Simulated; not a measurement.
## Run report: H2Te, single-point calculation

- system: H2Te
- method: RHF-CCSD(T), frozen core/def2-TZVPPD

The input adds 2 ghost centres (basis functions without nuclei or electrons, not drawn) at the places of a partner molecule, so the energy is that in the basis of the pair. The geometry: rigid move from PBE0-D4/def2-TZVP.

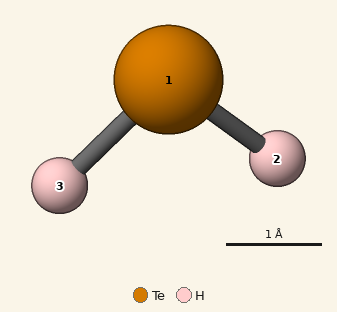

Figure 1. The input geometry (ball-and-stick view, seen at a tilt; atoms are numbered from 1 in the order of the input). Bond lengths as drawn: H–Te 1.66 Å.

**Input**
```yaml
crystal:
  periodic: [false, false, false]
  atoms:
    - {symbol: Te, position_ang: [0.728081, 0.310167, 1.611732]}
    - {symbol: H, position_ang: [0.227059, -1.243509, 1.887873]}
    - {symbol: H, position_ang: [-0.794130, 0.871396, 1.942009]}
basis:
  gaussian:
    orbitals: "def2-TZVPPD.json"
    ghost_atoms:
      - {symbol: Cl, position_ang: [-0.284238, -0.047334, -3.501745]}
      - {symbol: Cl, position_ang: [0.136600, 0.104137, -1.487891]}
correlation: {method: ccsd_t}
```

Run on 4 threads of Intel Xeon, 31 GiB of memory available, shared host.

Command:
```bash
dft run in.yaml --threads 4 --pin off --events-out ev --progress --plain --max-ram 9574MiB
```

**The program's output**
```
Functional definition: HF
  name "HF"
  cite "Fock, Z. Phys. 61, 126 (1930) doi:10.1007/BF01340294"
  parent pbe
  exchange = exact_x
  correlation = 0
1305 factors; integrals over basis functions are off by at most 6.8e-4 eV
mean field evaluation 1: about -7296.3834 eV, gradient 8.4e0 eV
mean field evaluation 2: about -7296.3868 eV, gradient 8.5e0 eV
mean field evaluation 4: about -7296.8260 eV, gradient 1.7e0 eV
mean field evaluation 8: about -7296.8366 eV, gradient 8.0e-2 eV
mean field evaluation 16: about -7296.8304 eV, gradient 3.4e-1 eV
mean field -7296.83668994 eV, -268.1538023818 hartree, gradient 6.7e-6 eV, S^2 0.000000; 0 other end points of the search recorded, 0 dependent functions left out
4 core orbitals not correlated: weight in the atoms' cores, before any rotation towards them, 1.000 or more for the frozen orbitals, at most 0.000 for the correlated occupied ones
reference -7296.83668994 eV, -268.1538023818 hartree; 9, 9 occupied and 182, 182 virtual orbitals, 1305 factors
second order -13.07830082 eV of doubles, -0.00000000 eV of singles
cycle   1  -12.44200483 eV  change    6.4e-1 eV  update   7.2e-2
cycle   2  -12.77057212 eV  change   -3.3e-1 eV  update   2.0e-2
cycle   3  -12.78732834 eV  change   -1.7e-2 eV  update   8.8e-3
cycle   4  -12.77709149 eV  change    1.0e-2 eV  update   2.2e-3
cycle   5  -12.77864917 eV  change   -1.6e-3 eV  update   7.7e-4
cycle   6  -12.77874932 eV  change   -1.0e-4 eV  update   2.3e-4
cycle   7  -12.77859530 eV  change    1.5e-4 eV  update   7.1e-5
cycle   8  -12.77860201 eV  change   -6.7e-6 eV  update   2.5e-5
cycle   9  -12.77862558 eV  change   -2.4e-5 eV  update   7.8e-6
cycle  10  -12.77862253 eV  change    3.0e-6 eV  update   2.6e-6
```

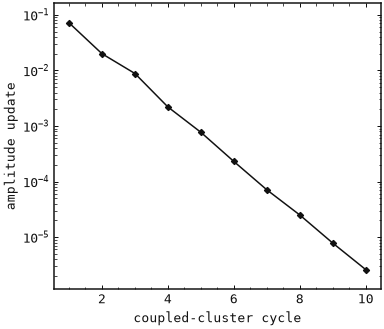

Figure 2. Convergence of the coupled-cluster equations: amplitude update against the coupled-cluster cycle. The residual falls at every step.

```
perturbative correction -0.27993239 eV, -0.0102873257 hartree
Total energy: -7309.89524486 eV, -268.6336954238 hartree
```

**Key numbers**

```csv
quantity,value
outcome,converged
total energy,−7309.8952 eV
mean-field energy,−7296.8367 eV
CCSD correlation,−12.7786 eV
(T) correction,−0.2799 eV
T1 diagnostic,0.011
SCF solution under orbital rotations,stable
wall time,9.5 s (CPU time 36 s)
peak memory,2.6 GiB
```
